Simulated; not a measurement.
**Geometry relaxation, with input and output: Ga₃N₃O (part 1 of 4)**

The run: geometry relaxation of Ga₃N₃O (slab, 7 atoms in the cell). Method and program: DFT PBE, scalar-relativistic, plane waves, PAW, PAW set soft_1, spin-polarised.

The structure derives from a Materials Project entry. The input holds or restrains some coordinates. Forces given for the steps count only the free coordinates. Figures and captions count atoms from 1; the log counts them from 0 in places.

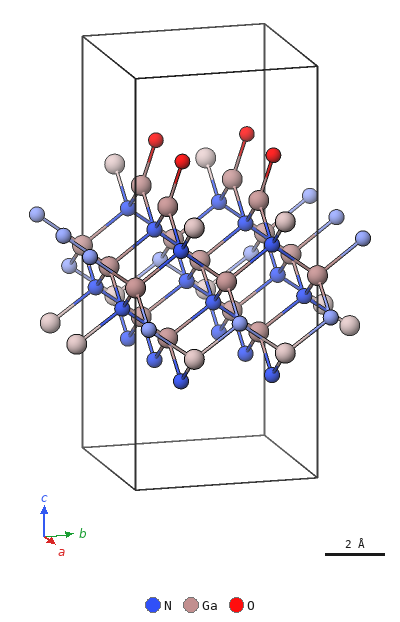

The input geometry (ball-and-stick view of the 2 × 2 repeat of the cell, with the vacuum cut short, seen slightly off an axis; neighbours outside the cell are drawn fainter). An atom can appear more than once, as a periodic image. Near neighbours in the periodic cell (some may lie outside the picture): N has 2 Ga at 1.97 Å; Ga has 4 N at 1.94 to 2.00 Å; N has 4 Ga at 1.94 to 2.00 Å; Ga has 2 N at 1.99 Å and 1 O at 1.74 Å; O has 1 Ga at 1.74 Å.

**The input**
```yaml
crystal:
  lattice:
    - [3.2165072845, 0.0, 0.0]
    - [0.0, 3.2165072845, 0.0]
    - [0.0, 0.0, 21.2198072894]
  atoms:
    - { symbol: "N", position: [0.0, 0.5, 0.1885031257] }
    - { symbol: Ga, position: [0.5, 0.5, 0.2420948968] }
    - { symbol: "N", position: [0.5, 0.0, 0.295686668] }
    - { symbol: Ga, position: [0.0, 0.0, 0.3470972838] }
    - { symbol: "N", position: [0.0, 0.5, 0.402997064] }
    - { symbol: Ga, position: [0.5, 0.5, 0.4580535137] }
    - { symbol: O, position: [0.625, 0.625, 0.5355998216], spin: 2.0 }
basis:
  ecutwfc: 420
kpoints:
  mp_grid: { grid: [8, 8, 1] }
hamiltonian:
  xc: pbe
  pseudopotentials: { kind: paw, paw: { folder: soft_1 } }
scf:
  occupations: { method: gaussian, width: 0.05 }
output:
  forces: true
  eigenvalues: true
  populations: true
magnetization:
  spin_polarized: true
relax:
  adjacent_minimum: "off"
  f_tol: 0.025
  max_steps: 16
  constraints: [{ sites: [0, 1, 2, 3, 4, 5] }, { sites: [6], fix: xy }]
efield:
  axis: 3
  dipole_correction: true
  ramp_width: 0.04
```

Command:
```bash
dft run input.yaml --threads 2 --pin off --max-ram 6144MiB --backend cpu --events-out ev --progress --plain --runs-dir out
```

**Log**
```
Engine: dft, x86_64-unknown-linux-gnu
Pseudopotentials: kind: paw
Pseudopotential: N, paw, valence charge 5, recommended cutoff 420 eV (normal), [file]
Pseudopotential: Ga, paw, valence charge 13, recommended cutoff 420 eV (normal), [file]
Pseudopotential: O, paw, valence charge 6, recommended cutoff 420 eV (normal), [file]
Functional definition: PBE
  parameter kappa = 0.804
  parameter beta = 0.06672455060314922
  exchange = pbe_x(kappa = kappa, mu = beta*pi^2/3)
  correlation = pbe_c(beta = beta)
Crystal: 7 atoms, lattice volume = 219.538 Å³
Basis set: ecut = 420 eV, 4303 PW (Γ), exchange–correlation on 48×48×288 points (8 copies of the dense FFT grid, shifted against one another)
Bands: 38, of which v1, the nominal top of the filled ones, is band 30 counted from 1 (29 counted from 0)
Symmetry: 1 space group operations
k-points: 34 of 64 (time reversal used)
Non-local potential: N, projectors of the file, l = 0: 2, l = 1: 2, l = 2: 1
Non-local potential: Ga, projectors of the file, l = 0: 2, l = 1: 2, l = 2: 3, l = 3: 1
Non-local potential: O, projectors of the file, l = 0: 2, l = 1: 2, l = 2: 1
PAW form: soft (Blöchl's): semilocal exchange-correlation on the pseudo side does not see the compensation charge
PAW one-centre angular grid: N, 110 points (default); XC on 64 Gauss nodes
PAW one-centre angular grid: Ga, 590 points (default); XC on 64 Gauss nodes
PAW one-centre angular grid: O, 110 points (default); XC on 64 Gauss nodes
Initial density: superposition of atomic densities (neutral atoms: chi_scale 0, normalization atom)
Starting moments: Σ|m| = 2 μB on 1 of 7 sites
Initial wavefunctions: pseudopotential atomic-orbital guess
Functional: x = pbe(κ = 0.804, μ = 0.2195149727645171), c = pbe(β = 0.06672455060314922)
```

The PBE relaxation behind this (7 atoms in its input) needed 2.6 min of wall time on 2 threads of Intel Xeon 6975P-C (Granite Rapids), with a peak memory of 1.3 GiB. The host was shared, and the program was a development build.
